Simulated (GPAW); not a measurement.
Consider NaTiS2 (P-3m1).

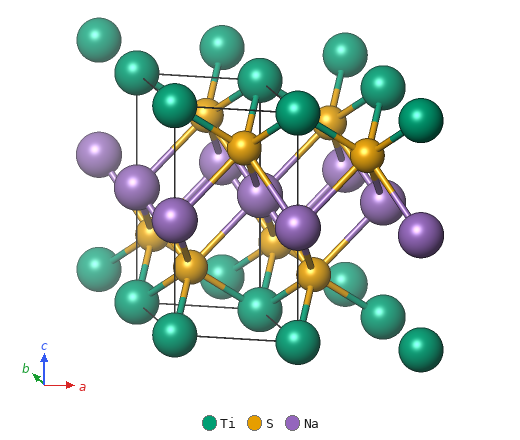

The structure (titanium teal, sulfur orange, sodium purple). Bonds to atoms that aren't drawn are left out. 2×2×1 cells are drawn. Some periodic images of atoms are drawn too.

```xyz
4
Lattice="3.5574 0.0000 0.0000 -1.7787 3.0808 0.0000 0.0000 0.0000 6.7208" Properties=species:S:1:pos:R:3 pbc="T T T"
Ti    0.0000    0.0000    0.0000
S     0.0000    2.0539    1.4185
S     1.7787    1.0269    5.3023
Na    0.0000    0.0000    3.3604
```

Absorber: atom 1, with 6 S at 2.50 Å (octahedral, site symmetry -3m). Method: GPAW, LDA, excited-electron core hole (neutral cell), 16-atom cell with 6.7 Å between holes, 4×4×4 k points, dipole transitions, Gaussian full width 0.94 eV up to 4 eV, rising linearly to 3.5 eV at 25 eV.

Q: Where do the maxima of the Ti K edge fall?

Main maxima up to 30 eV above the zero (height): 0.9 eV (0.13), 8.3 eV (2.03), 16.9 eV (1.27), 22.1 eV (1.41) and 27.6 eV (1.21). A K edge sees empty p states. The first eV above the zero hold little dipole weight, as the lowest empty bands are of d character; the main edge, of 4p character, rises through 0.6 near 4 eV above the zero. The total-energy difference is 4970.54 eV. One term is added: -22.68 eV, since the hole is spin-paired here and a spin-polarised one costs that much less in the free atom (computed apart). The photon energy is then 4947.86 eV. The tabulated edge of the element is 4966 eV. The functional leaves an error in such absolute values: in the free atom LDA prices this hole 13.2 eV below PBE (computed apart), and PBE is itself good to a few eV.

The Ti K spectrum (energy from the lowest empty level; intensity scaled to a mean of 1 over the first 20 eV; polarised curves are means over the symmetry-equivalent atoms):

```csv
E (eV),isotropic,ε ⊥ c,ε ∥ c
-2.0,0.00,0.00,0.00
-0.5,0.00,0.00,0.00
1.0,0.13,0.17,0.04
2.5,0.05,0.07,0.02
4.0,0.46,0.61,0.17
5.5,0.93,0.63,1.53
7.0,1.23,1.35,0.98
8.5,2.00,2.24,1.52
10.0,1.30,1.21,1.48
11.5,1.11,1.02,1.30
13.0,1.09,1.05,1.17
14.5,1.13,1.14,1.11
16.0,1.25,1.34,1.07
17.5,1.26,1.16,1.46
19.0,1.18,1.10,1.35
20.5,1.28,1.36,1.12
22.0,1.41,1.44,1.36
23.5,1.32,1.24,1.48
25.0,1.18,1.12,1.28
26.5,1.18,1.22,1.10
28.0,1.20,1.30,1.02
29.5,1.09,1.17,0.92
31.0,0.89,0.93,0.81
```

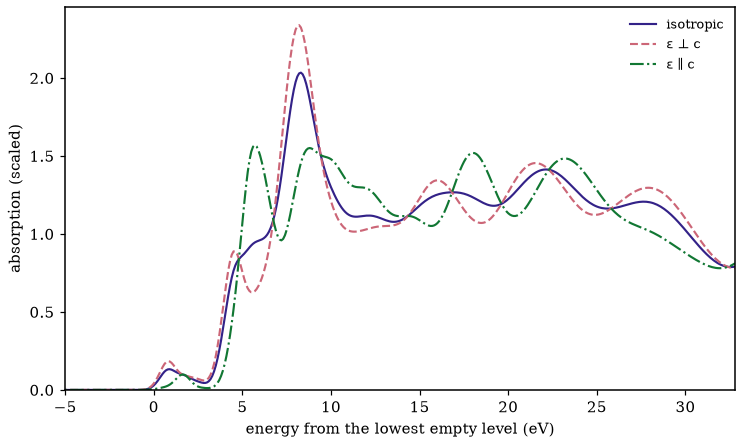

The Ti K edge.

The primitive cell holds an odd number of electrons, so a spin-paired run has to come out metallic; that is right for a metal, but some such compounds are magnetic or distorted insulators. Quadrupole 1s→3d transitions, which feed the pre-edge, are not in the dipole spectrum. The mesh is coarse (0.25 Å⁻¹ between points), so small maxima may be mesh ripples. Lifetime broadening is put in by hand, and intensities beyond about 20 eV depend on it and on the partial waves. The structure is a computed Materials Project entry and may be a hypothetical form.

Measured cost of the runs behind these results (GPAW, LDA, NaTiS2, cutoff 500 eV), all on 4 MPI ranks of Arm Neoverse V2, shared host:

| run | atoms | k-mesh | spectrum's k-mesh | empty bands | core hole | wall time |
| --- | --- | --- | --- | --- | --- | --- |
| SCF | 4 | 8×8×4 | – | – | – | 22 s |
| core-level spectrum | 16 | 4×4×4 | 4×4×4 | 198 | XCH | 12 min |

[Banner, clock and machine lines of the logs are left out without a mark of their own.]

[Logs are printed without paths, hosts, clocks, repeated set-up lines and the standing remarks that a program may print on its own settings, such as how far it seeks lower states.]

[Hosts, paths, dates, database ids (printed as entryN), source tags and the programs' standing remarks are cut or masked in the printed files.]

[Lists of maxima count a maximum above −3 eV only where it reaches 4 % of the highest in the window and stands out from its surroundings by 2 % of it (1.5 % where it reaches 55 %); shoulders and weaker maxima are passed over, and of the rest the first, up to two pre-edge ones and the few strongest are named.]
